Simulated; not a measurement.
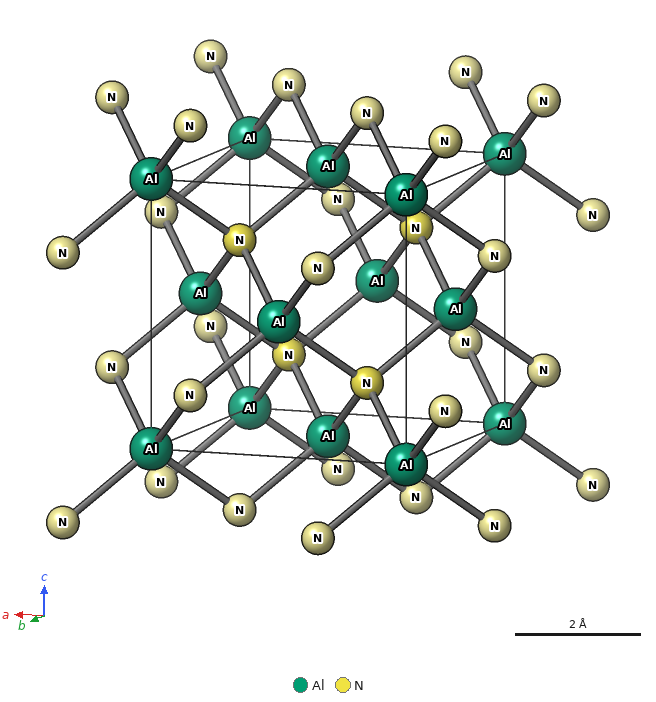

Fig. 1: The input geometry (ball-and-stick view of the cell 4 times as large as that of the calculation, set on its symmetry axes, seen at an oblique angle; neighbours outside the cell are drawn fainter). Near neighbours in the crystal (not all of them lie inside the picture): Al has 4 N at 1.91 Å; N has 4 Al at 1.91 Å.

AlN: single-point calculation

The run: single-point calculation of AlN (F-43m, 2 atoms in the cell). Method and program: DFT, PBE, plane waves, PAW, no spin polarisation.

The structure was made by swapping elements on the sites of another compound; it need not be a known phase.

## Input file
```yaml
crystal:
  lattice:
    - [0.0, 2.2016237869, 2.2016237869]
    - [2.2016237869, 0.0, 2.2016237869]
    - [2.2016237869, 2.2016237869, 0.0]
  atoms:
    - { symbol: Al, position: [0.0, 0.0, 0.0] }
    - { symbol: "N", position: [0.25, 0.25, 0.25] }
basis:
  ecutwfc: 420
kpoints:
  mp_grid: { grid: [10, 10, 10] }
hamiltonian:
  xc: pbe
scf:
  occupations: { method: fermi_dirac, width: 0.001 }
output:
  forces: true
  eigenvalues: true
  stress: true
```

Run as:
```bash
dft run input.yaml --threads 1 --pin off --max-ram 2560MiB --backend cpu --events-out ev --progress --plain --runs-dir out
```

## The program's output
```
Engine: dft, aarch64-unknown-linux-gnu
Pseudopotentials: kind: paw
Pseudopotential: Al, paw, valence charge 3, recommended cutoff 420 eV (normal), Al.paw
Pseudopotential: N, paw, valence charge 5, recommended cutoff 420 eV (normal), N.paw
Functional definition: PBE
  parameter kappa = 0.804
  parameter beta = 0.06672455060314922
  exchange = pbe_x(kappa = kappa, mu = beta*pi^2/3)
  correlation = pbe_c(beta = beta)
Crystal: 2 atoms, lattice volume = 21.343 Å³
Basis set: ecut = 420 eV, 411 PW (Γ), exchange–correlation on 48×48×48 points (8 copies of the dense FFT grid, shifted against one another)
Bands: 8, of which v1, the nominal top of the filled ones, is band 4 counted from 1 (3 counted from 0)
Symmetry: 24 space group operations
Space group: F-43m (ITA 216), of the structure as read, at distance tolerance 2.8e-5 Å
k-points: 47 of 1000 (time reversal used)
Non-local potential: Al, projectors of the file, l = 0: 2, l = 1: 2, l = 2: 1
Non-local potential: N, projectors of the file, l = 0: 2, l = 1: 2, l = 2: 1
PAW form: soft (Blöchl's): semilocal exchange-correlation on the pseudo side does not see the compensation charge
PAW one-centre angular grid: Al, 110 points (default); XC on 64 Gauss nodes
PAW one-centre angular grid: N, 110 points (default); XC on 64 Gauss nodes
Initial density: superposition of atomic densities (neutral atoms: chi_scale 0, normalization atom), corrected by the library's trained network
Initial wavefunctions: pseudopotential atomic-orbital guess
Functional: x = pbe(κ = 0.804, μ = 0.2195149727645171), c = pbe(β = 0.06672455060314922)
SCF iter   1: F=—  HF=-924.210909 eV  |F-HF|=—  |Δ(HF+E_count)|=         —  Δρ=7.07e-4  dr2=3.75e-5  ethr=1.77e-3  ⟨swp⟩=5.0  Hψ=2789  notcnv=0
preconditioner: auto → none  [insulator: Δε(μ)=3.314 eV  Ē_g=15.171 eV  σ=0.001 eV  W_gap=1.00  n_scr=0 (ndim 8)  ℏωp=22.7 eV  f_vac=0.000  D(μ)=0.00/eV (n_scr^D=0)  ε∞_Penn≈3.2]
SCF iter   2: F=—  HF=-924.211057 eV  |F-HF|=—  |Δ(HF+E_count)|=   1.49e-4  Δρ=3.38e-4  dr2=8.65e-6  ethr=4.69e-7  ⟨swp⟩=2.5  Hψ=1158  notcnv=0
SCF iter   3: F=—  HF=-924.211092 eV  |F-HF|=—  |Δ(HF+E_count)|=   3.48e-5  Δρ=1.77e-4  dr2=4.59e-6  ethr=1.08e-7  ⟨swp⟩=2.0  Hψ=752  notcnv=0
iter 4 did not close the SCF: its close was put off for the readings that it lacked (scf_convergence_deferred on its scf_iter line)
SCF iter   4: F=-924.211093 eV  HF=-924.211093 eV  |F-HF|=1.28e-7  |Δ(HF+E_count)|=   9.36e-7  Δρ=2.17e-5  dr2=3.02e-8  ethr=5.73e-8  ⟨swp⟩=2.5  Hψ=713  notcnv=0
iter 5 did not close the SCF: its close was put off for the readings that it lacked (scf_convergence_deferred on its scf_iter line)
SCF iter   5: F=-924.211093 eV  HF=-924.211093 eV  |F-HF|=1.90e-9  |Δ(HF+E_count)|=   1.33e-7  Δρ=3.30e-6  dr2=8.19e-10  ethr=3.77e-10  ⟨swp⟩=2.1  Hψ=548  notcnv=0
SCF iter   6: F=-924.211093 eV  HF=-924.211093 eV  |F-HF|=9.55e-12  |Δ(HF+E_count)|=   2.16e-9  Δρ=2.63e-7  dr2=6.43e-12  ethr=1.02e-11  ⟨swp⟩=1.1  Hψ=1127  notcnv=0
SCF 1 converged in 6 iterations: F = -924.211093 eV  dr2 = 6.43e-12
  greatest PAW one-centre occupation: 0.787 electrons in one spin orbital (limit 2), on the N atom at site 1 (counted from 0), in its partial waves of l = 0
```

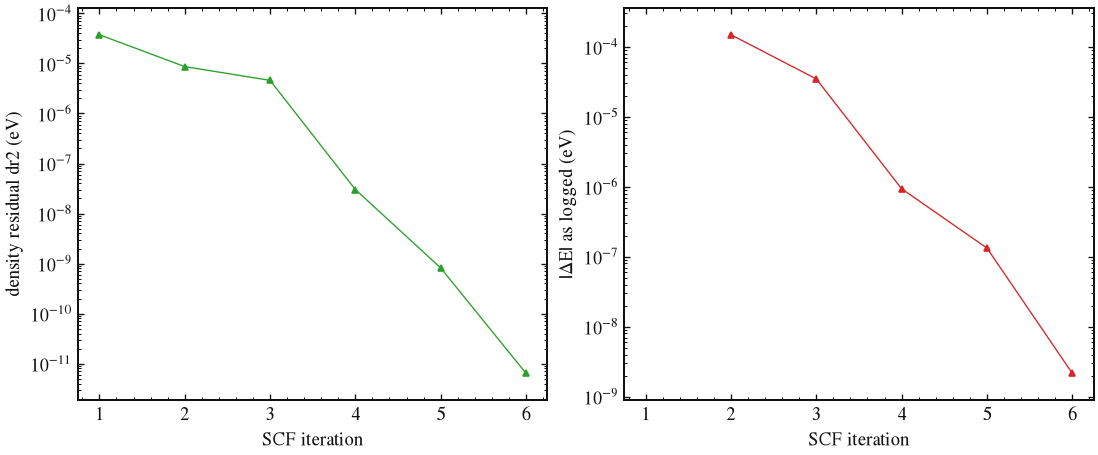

Fig. 2: Convergence of the self-consistent field: density residual dr2 and size of the energy change against the SCF iteration. The residual falls at every step.

```
SCF converged after 6 iterations
Free energy (F): -924.211093 eV
Harris-Foulkes:  -924.211093 eV  (|F-HF|=9.55e-12)
Internal energy: -924.211093 eV  (E = F + TS)
E sigma→0 (E₀):  -924.211093 eV
Fermi energy:    8.377236 eV
--- Per-component energies (eV) ---
  E_band       = 13.735474
  E_kinetic    = 158.446135
  E_local      = -225.003107  (includes V_loc(G=0)·N_el)
  E_nonlocal   = 55.302339
  E_hartree    = 77.848386
  E_xc         = -101.542888
  E_vxc        = -107.578713  (∫ρ·V_xc dr)
  E_paw        = -595.033651  (= ΣΔE_a)
  E_vpaw       = -23.128056  (= ΣTr[D̂ρ^β])
  E_aug_tail   = 0.000097  (compensation charges beyond the density's cutoff)
  E_ewald      = -294.228405
  E_smearing   = -0.000000  (= −TS)
  E_closure    = 0.000000  (closes the sum)
  Σ components = -924.211093   (vs F -924.211093, Δ=0.00e0)
--- Forces (eV/Å), atoms counted from 1 ---
  atom   1  Al     0.00000000    -0.00000000     0.00000000
  atom   2  N     -0.00000000     0.00000000     0.00000000
  max |Σ_I F_I| component: 1.85e-16 eV/Å
--- Stress (GPa, compression-positive) ---
       -0.006947       0.000000      -0.000000
        0.000000      -0.006947       0.000000
       -0.000000       0.000000      -0.006947
  P = ⅓ Tr σ = -0.0069 GPa (-0.069 kbar)
--- Band table (eV; the first three rows and the last of 47) ---
  k-point 0: bands = ["-8.1091", "6.7212", "6.7212", "6.7212", "10.6964", "19.0655", "19.0655", "19.0655"]
  k-point 1: bands = ["-7.9671", "5.9101", "6.6701", "6.6701", "11.3652", "18.6765", "19.1949", "19.1949"]
  k-point 2: bands = ["-7.5635", "4.3284", "6.5430", "6.5430", "12.4934", "17.8799", "19.1357", "19.1357"]
  k-point 46: bands = ["-5.4767", "2.7048", "3.6891", "4.1579", "12.3888", "17.4053", "18.8625", "19.0562"]
```

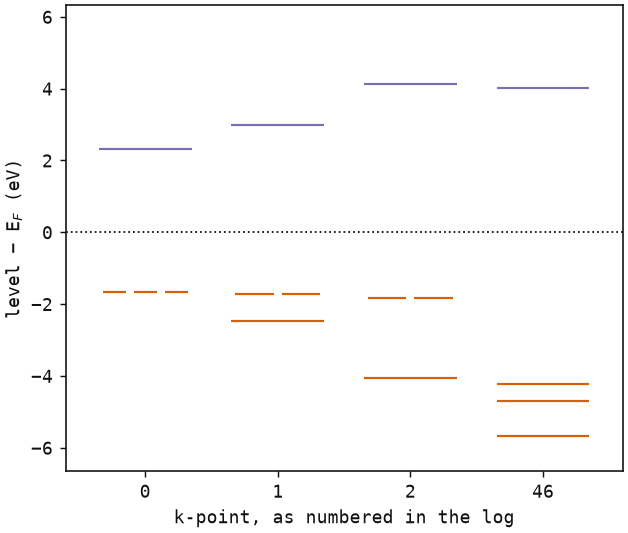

Fig. 3: Kohn–Sham levels near the Fermi level (dotted) at the few k-points that the log prints; levels within 0.02 eV of each other stand side by side. Among these points the highest filled and lowest empty levels are 3.98 eV apart; the gap on the full mesh, 3.31 eV, has an edge at a point that isn't printed.

## Key numbers

```tsv
quantity	value
outcome	converged
space group (tolerance 0.01 Å)	F-43m (216)
electrons treated	8
free energy	−924.2111 eV
Fermi energy	8.377 eV
gap on the k-point mesh	3.31 eV
pressure	−0.01 GPa
largest force (length of the vector)	under 0.001 eV/Å
hardware	1 thread of Arm Neoverse V2, 24 GiB of memory available, shared host
wall time	0.94 s
peak memory	0.26 GiB
```

## Remarks

Settings chosen away from the usual ones: scf.occupations.method set to fermi_dirac (from gaussian); scf.occupations.width set to 0.001 (from 0.02).
